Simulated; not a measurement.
## MgO: geometry relaxation

MgO (Fm-3m, 2 atoms in the cell), computed with DFT LDA, scalar-relativistic, plane waves, PAW, no spin polarisation.

The structure derives from an entry of the Crystallography Open Database. It belongs to a series of runs on one base structure; here: relaxed at 1 GPa.

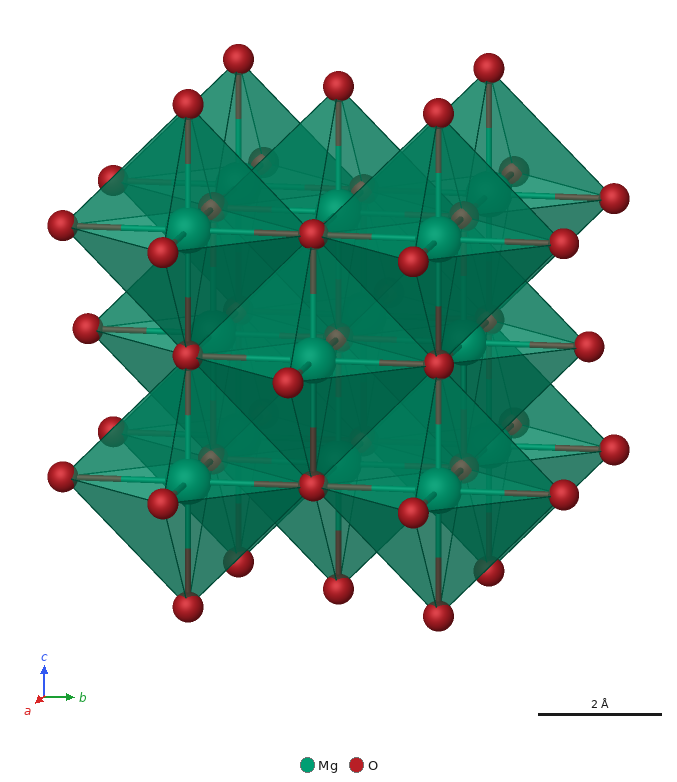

Figure 1. The structure as given in the input (polyhedral view of the cell 4 times as large as that of the calculation, set on its symmetry axes, seen slightly off an axis; polyhedra are completed across the faces of the cell).

Input:
```yaml
crystal:
  lattice:
    - [0.0, 2.0795508132, 2.0795508132]
    - [2.0795508132, 0.0, 2.0795508132]
    - [2.0795508132, 2.0795508132, 0.0]
  atoms:
    - { symbol: Mg, position: [0.0, 0.0, 0.0] }
    - { symbol: O, position: [0.5, 0.5, 0.5] }
basis:
  ecutwfc: 420
kpoints:
  mp_grid: { grid: [10, 10, 10] }
hamiltonian:
  xc: lda
scf:
  occupations: { method: fixed }
output:
  forces: true
  stress: true
  eigenvalues: true
relax:
  adjacent_minimum: "off"
  f_tol: 0.001
  max_steps: 60
  cell: { stress_tol: 0.02, p_target: 1.0 }
```

Machine: 1 thread of Intel Xeon @ 2.50GHz (Skylake/Cascade Lake), 189 GiB of memory available, shared host.

Launch command:
```bash
dft run input.yaml --threads 1 --pin off --max-ram 3072MiB --backend cpu --events-out ev --progress --plain --runs-dir out
```

Log:
```
Engine: dft, x86_64-unknown-linux-gnu
Pseudopotentials: kind: paw
Pseudopotential: Mg, paw, valence charge 10, recommended cutoff 420 eV (normal), Mg.paw
Pseudopotential: O, paw, valence charge 6, recommended cutoff 420 eV (normal), O.paw
Functional definition: SPW92
  exchange = slater_x
  correlation = pw_c
Crystal: 2 atoms, lattice volume = 17.986 Å³
Basis set: ecut = 420 eV, 339 PW (Γ)
Bands: 12, of which v1, the nominal top of the filled ones, is band 8 counted from 1 (7 counted from 0)
Symmetry: 48 space group operations
Space group: Fm-3m (ITA 225), of the structure as read, at distance tolerance 2.6e-5 Å
k-points: 47 of 1000
Non-local potential: Mg, projectors of the file, l = 0: 3, l = 1: 2, l = 2: 1
Non-local potential: O, projectors of the file, l = 0: 2, l = 1: 2, l = 2: 1
PAW form: soft (Blöchl's): semilocal exchange-correlation on the pseudo side does not see the compensation charge
PAW frozen core: Mg, regenerated for the run's functional, and the local potential with it (the file was generated under x = pbe(κ = 0.804, μ = 0.2195149727645171), c = pbe(β = 0.06672455060314922))
PAW frozen core: O, regenerated for the run's functional, and the local potential with it (the file was generated under x = pbe(κ = 0.804, μ = 0.2195149727645171), c = pbe(β = 0.06672455060314922))
PAW one-centre angular grid: Mg, 110 points (default); XC on 64 Gauss nodes
PAW one-centre angular grid: O, 110 points (default); XC on 64 Gauss nodes
Initial density: superposition of atomic densities (neutral atoms: chi_scale 0, normalization atom), corrected by the library's trained network
Initial wavefunctions: pseudopotential atomic-orbital guess
Functional: x = slater, c = lda
SCF iter   1: F=—  HF=-2460.083347 eV  |F-HF|=—  |Δ(HF+E_count)|=         —  Δρ=1.80e-2  dr2=4.59e-2  ethr=1.77e-3  ⟨swp⟩=4.7  Hψ=2968  notcnv=0  defer=80
preconditioner: auto → none  [insulator: Δε(μ)=4.883 eV  Ē_g=18.541 eV  n_scr=8 (ndim 8)  ℏωp=24.8 eV  f_vac=0.000  ε∞_Penn≈2.8]
SCF iter   2: F=—  HF=-2460.068442 eV  |F-HF|=—  |Δ(HF+E_count)|=   1.49e-2  Δρ=8.92e-3  dr2=7.39e-3  ethr=2.87e-4  ⟨swp⟩=2.5  Hψ=1184  notcnv=0  defer=91
SCF iter   3: F=—  HF=-2460.065733 eV  |F-HF|=—  |Δ(HF+E_count)|=   2.71e-3  Δρ=1.95e-3  dr2=3.80e-4  ethr=4.62e-5  ⟨swp⟩=2.0  Hψ=828  notcnv=0  defer=92
SCF iter   4: F=—  HF=-2460.065516 eV  |F-HF|=—  |Δ(HF+E_count)|=   2.17e-4  Δρ=4.20e-4  dr2=1.39e-5  ethr=2.37e-6  ⟨swp⟩=2.1  Hψ=962  notcnv=0  defer=83
SCF iter   5: F=—  HF=-2460.065511 eV  |F-HF|=—  |Δ(HF+E_count)|=   5.32e-6  Δρ=2.54e-5  dr2=7.26e-8  ethr=8.71e-8  ⟨swp⟩=2.0  Hψ=884  notcnv=0
SCF iter   6: F=-2460.065510 eV  HF=-2460.065510 eV  |F-HF|=1.31e-10  |Δ(HF+E_count)|=   2.35e-8  Δρ=2.31e-6  dr2=5.10e-10  ethr=4.54e-10  ⟨swp⟩=3.7  Hψ=2746  notcnv=0
SCF 1 converged in 6 iterations: F = -2460.065510 eV  dr2 = 5.10e-10
  greatest PAW one-centre occupation: 1.000 electrons in one spin orbital (limit 2), on the Mg atom at site 0 (counted from 0), in its partial waves of l = 1
relax step   1: F+E_penalty+E_count = -2460.06551050 eV  Δ(F+E_penalty+E_count) = +0.000e0 eV  max|allowed force component| = 1.075e-29 eV/Å  Δτ_max = 0.0000 Å  P = -0.001 GPa  Ω = 17.986 Å³  (6 SCF iters, dr2 threshold 1.00e-7 eV, accepted)
Crystal: 2 atoms, lattice volume = 17.944 Å³
Initial density: handed on by an earlier stage of this run
Initial wavefunctions: those handed on with the density
iter 1 solved again at ethr=6.33e-8 eV; its pass at ethr=3.10e-3 eV (dr2=1.01e-5 eV) is discarded
SCF iter   1: F=—  HF=-2460.065683 eV  |F-HF|=—  |Δ(HF+E_count)|=         —  Δρ=2.67e-4  dr2=9.76e-6  ethr=6.33e-8  ⟨swp⟩=2.2  Hψ=3250  notcnv=0
preconditioner: auto → none  [insulator: Δε(μ)=5.061 eV  Ē_g=18.702 eV  n_scr=8 (ndim 8)  ℏωp=24.8 eV  f_vac=0.000  ε∞_Penn≈2.8]
SCF iter   2: F=—  HF=-2460.065681 eV  |F-HF|=—  |Δ(HF+E_count)|=   2.49e-6  Δρ=1.29e-4  dr2=1.90e-6  ethr=6.10e-8  ⟨swp⟩=2.0  Hψ=749  notcnv=0
SCF iter   3: F=-2460.065680 eV  HF=-2460.065680 eV  |F-HF|=3.21e-8  |Δ(HF+E_count)|=   5.61e-7  Δρ=3.70e-5  dr2=1.32e-7  ethr=1.25e-9  ⟨swp⟩=4.9  Hψ=3113  notcnv=0
SCF 2 converged in 3 iterations: F = -2460.065680 eV  dr2 = 1.32e-7
relax step   2: F+E_penalty+E_count = -2460.06568007 eV  Δ(F+E_penalty+E_count) = -1.696e-4 eV  max|allowed force component| = 2.542e-29 eV/Å  Δτ_max = 0.0000 Å  P = +0.422 GPa  Ω = 17.944 Å³  energy of the carried Pulay correction = +2.245e-4 eV  (3 SCF iters, dr2 threshold 2.00e-7 eV, accepted)
Crystal: 2 atoms, lattice volume = 17.888 Å³
iter 1 solved again at ethr=1.34e-7 eV; its pass at ethr=3.10e-3 eV (dr2=2.15e-5 eV) is discarded
SCF iter   1: F=—  HF=-2460.065739 eV  |F-HF|=—  |Δ(HF+E_count)|=         —  Δρ=3.90e-4  dr2=2.08e-5  ethr=1.34e-7  ⟨swp⟩=2.3  Hψ=3263  notcnv=0
preconditioner: auto → none  [insulator: Δε(μ)=5.094 eV  Ē_g=18.740 eV  n_scr=8 (ndim 8)  ℏωp=24.8 eV  f_vac=0.000  ε∞_Penn≈2.8]
SCF iter   2: F=—  HF=-2460.065734 eV  |F-HF|=—  |Δ(HF+E_count)|=   5.21e-6  Δρ=1.91e-4  dr2=3.99e-6  ethr=1.30e-7  ⟨swp⟩=2.0  Hψ=747  notcnv=0
SCF iter   3: F=—  HF=-2460.065733 eV  |F-HF|=—  |Δ(HF+E_count)|=   1.13e-6  Δρ=6.28e-5  dr2=3.68e-7  ethr=2.50e-8  ⟨swp⟩=2.0  Hψ=719  notcnv=0
SCF iter   4: F=-2460.065733 eV  HF=-2460.065733 eV  |F-HF|=2.11e-9  |Δ(HF+E_count)|=   3.67e-8  Δρ=1.25e-5  dr2=1.43e-8  ethr=1.25e-9  ⟨swp⟩=6.0  Hψ=2815  notcnv=0
SCF 3 converged in 4 iterations: F = -2460.065733 eV  dr2 = 1.43e-8
relax step   3: F+E_penalty+E_count = -2460.06573269 eV  Δ(F+E_penalty+E_count) = -5.262e-5 eV  max|allowed force component| = 3.164e-30 eV/Å  Δτ_max = 0.0000 Å  P = +1.008 GPa  Ω = 17.888 Å³  energy of the carried Pulay correction = +5.307e-4 eV  (4 SCF iters, dr2 threshold 2.00e-7 eV, accepted)
Initial wavefunctions: pseudopotential atomic-orbital guess (no wavefunctions were taken with the density)
iter 1 solved again at ethr=2.34e-8 eV; its pass at ethr=3.10e-3 eV (dr2=3.75e-6 eV) is discarded
SCF iter   1: F=—  HF=-2460.065250 eV  |F-HF|=—  |Δ(HF+E_count)|=         —  Δρ=5.24e-5  dr2=8.45e-8  ethr=2.34e-8  ⟨swp⟩=3.6  Hψ=4600  notcnv=0  defer=90
preconditioner: auto → none  [insulator: Δε(μ)=5.091 eV  Ē_g=18.738 eV  n_scr=8 (ndim 8)  ℏωp=24.8 eV  f_vac=0.000  ε∞_Penn≈2.8]
SCF iter   2: F=—  HF=-2460.065250 eV  |F-HF|=—  |Δ(HF+E_count)|=   5.31e-7  Δρ=2.36e-5  dr2=2.84e-8  ethr=5.28e-10  ⟨swp⟩=2.0  Hψ=751  notcnv=0  defer=60
SCF iter   3: F=—  HF=-2460.065250 eV  |F-HF|=—  |Δ(HF+E_count)|=   1.16e-9  Δρ=1.13e-5  dr2=4.82e-9  ethr=1.78e-10  ⟨swp⟩=2.0  Hψ=671  notcnv=0  defer=60
SCF iter   4: F=—  HF=-2460.065250 eV  |F-HF|=—  |Δ(HF+E_count)|=  6.88e-10  Δρ=6.01e-7  dr2=1.34e-11  ethr=3.01e-11  ⟨swp⟩=2.0  Hψ=744  notcnv=0  defer=60
SCF iter   5: F=-2460.065250 eV  HF=-2460.065250 eV  |F-HF|=4.55e-13  |Δ(HF+E_count)|=  7.73e-12  Δρ=8.04e-8  dr2=2.22e-13  ethr=1.00e-12  ⟨swp⟩=7.1  Hψ=2740  notcnv=0
SCF 4 converged in 5 iterations: F = -2460.065250 eV  dr2 = 2.22e-13
relax step   4: F+E_penalty+E_count = -2460.06524956 eV  Δ(F+E_penalty+E_count) = +4.831e-4 eV  max|allowed force component| = 7.486e-30 eV/Å  Δτ_max = 0.0000 Å  P = +0.957 GPa  Ω = 17.888 Å³  stress off target by 4.34e-2 GPa  SCF on the basis re-selected at this cell (its energy is not comparable with the rows above)  (5 SCF iters)
basis re-selected at this cell: Δ(F+E_penalty+E_count) = +4.831e-4 eV, ΔP = -0.051 GPa vs the last step (what re-selecting the basis moved, of the pressure what is left beyond the Pulay correction that the steps carried, after the strain that the cell walked since its last selection, with what the two solves' SCF thresholds leave and, on support functions, any second-order correction that the steps lacked; it is no measure of the basis error at this ecutwfc). This SCF's stress stands 4.34e-2 GPa from its target on what of the cell is left free (relax.cell.stress_tol is 2.00e-2 GPa) and its largest allowed force component is 7.49e-30 eV/Å (relax.f_tol is 1.00e-3 eV/Å): not within both, so this SCF does not close the relaxation
Crystal: 2 atoms, lattice volume = 17.883 Å³
iter 1 solved again at ethr=6.65e-10 eV; its pass at ethr=3.10e-3 eV (dr2=1.06e-7 eV) is discarded
SCF iter   1: F=—  HF=-2460.065246 eV  |F-HF|=—  |Δ(HF+E_count)|=         —  Δρ=2.74e-5  dr2=1.02e-7  ethr=6.65e-10  ⟨swp⟩=2.2  Hψ=3252  notcnv=0
preconditioner: auto → none  [insulator: Δε(μ)=5.094 eV  Ē_g=18.741 eV  n_scr=8 (ndim 8)  ℏωp=24.8 eV  f_vac=0.000  ε∞_Penn≈2.8]
SCF iter   2: F=—  HF=-2460.065246 eV  |F-HF|=—  |Δ(HF+E_count)|=   2.60e-8  Δρ=1.31e-5  dr2=1.97e-8  ethr=6.38e-10  ⟨swp⟩=2.0  Hψ=748  notcnv=0
SCF iter   3: F=-2460.065246 eV  HF=-2460.065246 eV  |F-HF|=3.28e-10  |Δ(HF+E_count)|=   5.85e-9  Δρ=3.74e-6  dr2=1.32e-9  ethr=2.94e-11  ⟨swp⟩=4.0  Hψ=1693  notcnv=0
SCF 5 converged in 3 iterations: F = -2460.065246 eV  dr2 = 1.32e-9
relax step   5: F+E_penalty+E_count = -2460.06524641 eV  Δ(F+E_penalty+E_count) = +3.150e-6 eV  max|allowed force component| = 1.078e-29 eV/Å  Δτ_max = 0.0000 Å  P = +0.999 GPa  Ω = 17.883 Å³  energy of the carried Pulay correction = +2.239e-5 eV  (3 SCF iters, dr2 threshold 4.70e-9 eV, accepted)
iter 1 solved again at ethr=2.43e-8 eV; its pass at ethr=3.10e-3 eV (dr2=3.89e-6 eV) is discarded
SCF iter   1: F=—  HF=-2460.065203 eV  |F-HF|=—  |Δ(HF+E_count)|=         —  Δρ=5.16e-6  dr2=1.53e-9  ethr=2.43e-8  ⟨swp⟩=3.5  Hψ=4597  notcnv=0  defer=90
SCF iter   2: F=—  HF=-2460.065204 eV  |F-HF|=—  |Δ(HF+E_count)|=   1.34e-6  Δρ=2.54e-6  dr2=3.80e-10  ethr=9.59e-12  ⟨swp⟩=2.3  Hψ=929  notcnv=0  defer=60
SCF iter   3: F=—  HF=-2460.065204 eV  |F-HF|=—  |Δ(HF+E_count)|=  1.32e-11  Δρ=7.00e-7  dr2=6.34e-11  ethr=2.37e-12  ⟨swp⟩=2.0  Hψ=703  notcnv=0  defer=60
SCF iter   4: F=-2460.065204 eV  HF=-2460.065204 eV  |F-HF|=1.82e-12  |Δ(HF+E_count)|=  1.86e-11  Δρ=1.28e-7  dr2=1.77e-12  ethr=1.00e-12  ⟨swp⟩=6.5  Hψ=3030  notcnv=0
SCF 6 converged in 4 iterations: F = -2460.065204 eV  dr2 = 1.77e-12
relax step   6: F+E_penalty+E_count = -2460.06520397 eV  Δ(F+E_penalty+E_count) = +4.244e-5 eV  max|allowed force component| = 4.092e-30 eV/Å  Δτ_max = 0.0000 Å  P = +0.998 GPa  Ω = 17.883 Å³  stress off target by 2.38e-3 GPa  SCF on the basis re-selected at this cell (its energy is not comparable with the rows above)  (4 SCF iters)
```

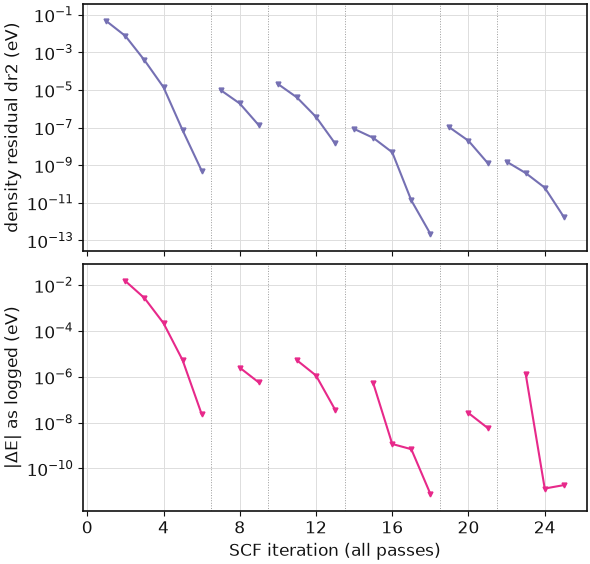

Figure 2. Convergence of the self-consistent field: density residual dr2 and size of the energy change against the SCF iteration. The dotted lines part the SCF passes of the relaxation: geometry steps, rejected trials and re-solves on a re-selected basis. The 6 passes take 3 to 6 iterations each, 25 in all.

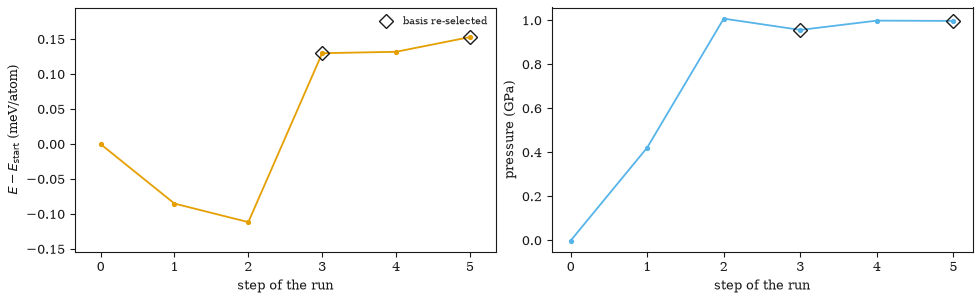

Figure 3. Progress of the relaxation, step by step (the first geometry is step 0 here and step 1 in the log). After 3 geometry steps the energy has risen by 0.1 meV per atom. With the target pressure of 1 GPa, the enthalpy E + pV changes by −0.2 meV per atom. All forces vanish by symmetry, so only the cell relaxes. The pressure goes from 0.00 to 1.00 GPa. The basis was re-selected once at an unchanged geometry, which shifts the energy a little without any move. No atom moves by more than 0.005 Å relative to the cell. The volume changes by −0.6 %, with a = b = c 4.159 → 4.151 Å (−0.2 %). The space group stays Fm-3m (No. 225). The energy change given includes the shifts at the re-selections in mid-walk, which come without any move. A last SCF at the same geometry on a re-selected plane-wave basis shifts the energy by +0.0 meV per atom.

```
basis re-selected at this cell: Δ(F+E_penalty+E_count) = +4.244e-5 eV, ΔP = -0.001 GPa vs the last step (what re-selecting the basis moved, of the pressure what is left beyond the Pulay correction that the steps carried, after the strain that the cell walked since its last selection, with what the two solves' SCF thresholds leave and, on support functions, any second-order correction that the steps lacked; it is no measure of the basis error at this ecutwfc). This SCF's stress stands 2.38e-3 GPa from its target on what of the cell is left free (relax.cell.stress_tol is 2.00e-2 GPa) and its largest allowed force component is 4.09e-30 eV/Å (relax.f_tol is 1.00e-3 eV/Å): within both
SCF converged after 4 iterations
Free energy (F): -2460.065204 eV
Harris-Foulkes:  -2460.065204 eV  (|F-HF|=1.82e-12)
Internal energy: -2460.065204 eV  (E = F + TS)
E sigma→0 (E₀):  -2460.065204 eV
Fermi energy:    8.315575 eV
--- Per-component energies (eV) ---
  E_band       = -286.415150
  E_kinetic    = 255.946231
  E_local      = -1573.632693  (includes V_loc(G=0)·N_el)
  E_nonlocal   = 145.628911
  E_hartree    = 542.090154
  E_xc         = -104.089471
  E_vxc        = -134.355582  (∫ρ·V_xc dr)
  E_paw        = -417.977595  (= ΣΔE_a)
  E_vpaw       = -64.184948  (= ΣTr[D̂ρ^β])
  E_aug_tail   = 0.002645  (compensation charges beyond the density's cutoff)
  E_ewald      = -1308.280787
  E_core_change = 0.247401  (= ΣΔE_core)
  E_smearing   = -0.000000  (= −TS)
  E_closure    = -0.000000  (closes the sum)
  Σ components = -2460.065204   (vs F -2460.065204, Δ=0.00e0)
--- Forces (eV/Å), atoms counted from 1 ---
  atom   1  Mg    -0.00000000     0.00000000    -0.00000000
  atom   2  O      0.00000000    -0.00000000    -0.00000000
  max |Σ_I F_I| component: 8.64e-30 eV/Å
--- Stress (GPa, compression-positive) ---
        0.997621      -0.000000      -0.000000
       -0.000000       0.997621      -0.000000
       -0.000000      -0.000000       0.997621
  P = ⅓ Tr σ = 0.9976 GPa (9.976 kbar)
--- Band table (eV; the first three rows and the last of 47) ---
  k-point 0: bands = ["-63.0203", "-30.4140", "-30.4140", "-30.4140", "-8.9185", "8.3156", "8.3156", "8.3156", "13.4094", "24.1010", "24.1010", "24.1010"]
  k-point 1: bands = ["-63.0192", "-30.4245", "-30.4151", "-30.4151", "-8.7958", "7.6499", "8.2419", "8.2419", "14.0272", "22.8584", "24.3549", "24.3549"]
  k-point 2: bands = ["-63.0163", "-30.4516", "-30.4177", "-30.4177", "-8.4577", "6.2713", "8.0550", "8.0550", "15.1969", "21.3761", "24.8844", "24.8844"]
  k-point 46: bands = ["-63.0048", "-30.4857", "-30.4686", "-30.4519", "-7.0999", "4.7921", "5.6364", "6.4730", "19.3541", "20.4019", "20.6656", "24.5646"]
--- Relaxed structure (4 steps of the walk, 4 accepted, 2 SCFs on fresh bases) ---
  F+E_penalty+E_count = -2460.06520397 eV   max|allowed force component| = 4.092e-30 eV/Å   (the final SCF, on the basis selected at the relaxed cell)
  cell:  # Å, volume = 17.8834 Å³
    - [-1.3661966839121351e-33, 2.075583659462032, 2.075583659462032]
    - [2.075583659462032, -2.4107478354717207e-33, 2.075583659462032]
    - [2.075583659462032, 2.075583659462032, -6.369215041119487e-34]
  atoms:
    - { symbol: Mg, position: [5.27579347566823e-38, -4.522108694470263e-38, -4.522108693592858e-38] }
    - { symbol: O, position: [0.5, 0.5, 0.5] }
```

Trajectory as extended XYZ (Å, eV, eV/Å), 6 frames, from step=1 to step=6:
```
2
Lattice="0.0000 2.0796 2.0796 2.0796 0.0000 2.0796 2.0796 2.0796 0.0000" Properties=species:S:1:pos:R:3:forces:R:3 step=1 energy=-2460.06551 pressure_GPa=-0.00
Mg    0.0000    0.0000    0.0000    0.0000   0.0000   0.0000
O     2.0796    2.0796    2.0796    0.0000   0.0000   0.0000
2
Lattice="0.0000 2.0779 2.0779 2.0779 0.0000 2.0779 2.0779 2.0779 0.0000" Properties=species:S:1:pos:R:3:forces:R:3 step=2 energy=-2460.06568 pressure_GPa=0.42
Mg    0.0000    0.0000    0.0000    0.0000   0.0000   0.0000
O     2.0779    2.0779    2.0779    0.0000   0.0000   0.0000
2
Lattice="0.0000 2.0757 2.0757 2.0757 0.0000 2.0757 2.0757 2.0757 0.0000" Properties=species:S:1:pos:R:3:forces:R:3 step=3 energy=-2460.06573 pressure_GPa=1.01
Mg    0.0000    0.0000    0.0000    0.0000   0.0000   0.0000
O     2.0757    2.0757    2.0757    0.0000   0.0000   0.0000
2
Lattice="0.0000 2.0757 2.0757 2.0757 0.0000 2.0757 2.0757 2.0757 0.0000" Properties=species:S:1:pos:R:3:forces:R:3 step=4 energy=-2460.06525 pressure_GPa=0.96
Mg    0.0000    0.0000    0.0000    0.0000   0.0000   0.0000
O     2.0757    2.0757    2.0757    0.0000   0.0000   0.0000
2
Lattice="0.0000 2.0756 2.0756 2.0756 0.0000 2.0756 2.0756 2.0756 0.0000" Properties=species:S:1:pos:R:3:forces:R:3 step=5 energy=-2460.06525 pressure_GPa=1.00
Mg    0.0000    0.0000    0.0000    0.0000   0.0000   0.0000
O     2.0756    2.0756    2.0756    0.0000   0.0000   0.0000
2
Lattice="0.0000 2.0756 2.0756 2.0756 0.0000 2.0756 2.0756 2.0756 0.0000" Properties=species:S:1:pos:R:3:forces:R:3 step=6 energy=-2460.06520 pressure_GPa=1.00
Mg    0.0000    0.0000    0.0000    0.0000   0.0000   0.0000
O     2.0756    2.0756    2.0756    0.0000   0.0000   0.0000
```

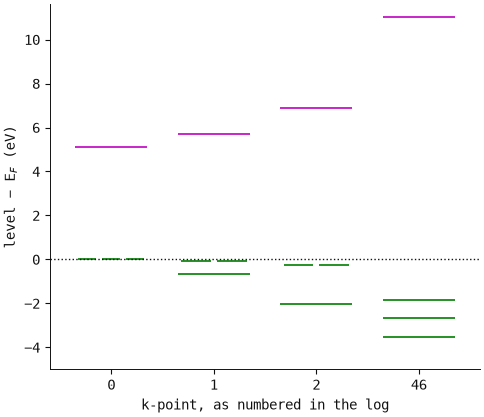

Figure 4. Kohn–Sham levels near the Fermi level (dotted) at the few k-points that the log prints; levels within 0.02 eV of each other stand side by side. Among these points the highest filled and lowest empty levels are 5.09 eV apart, which is the gap on the mesh.

Key numbers:

```csv
quantity,value
outcome,converged
space group (tolerance 0.01 Å),Fm-3m (225)
electrons treated,16
free energy,−2460.0652 eV
Fermi energy,8.316 eV
gap on the k-point mesh,5.09 eV
pressure,1.00 GPa
final volume,17.88 Å³
largest force (length of the vector) at the end,under 0.001 eV/Å
final cell,"a = 2.935 Å, b = 2.935 Å, c = 2.935 Å, α = 60.00°, β = 60.00°, γ = 60.00°"
wall time,15 s
peak memory,0.29 GiB
```
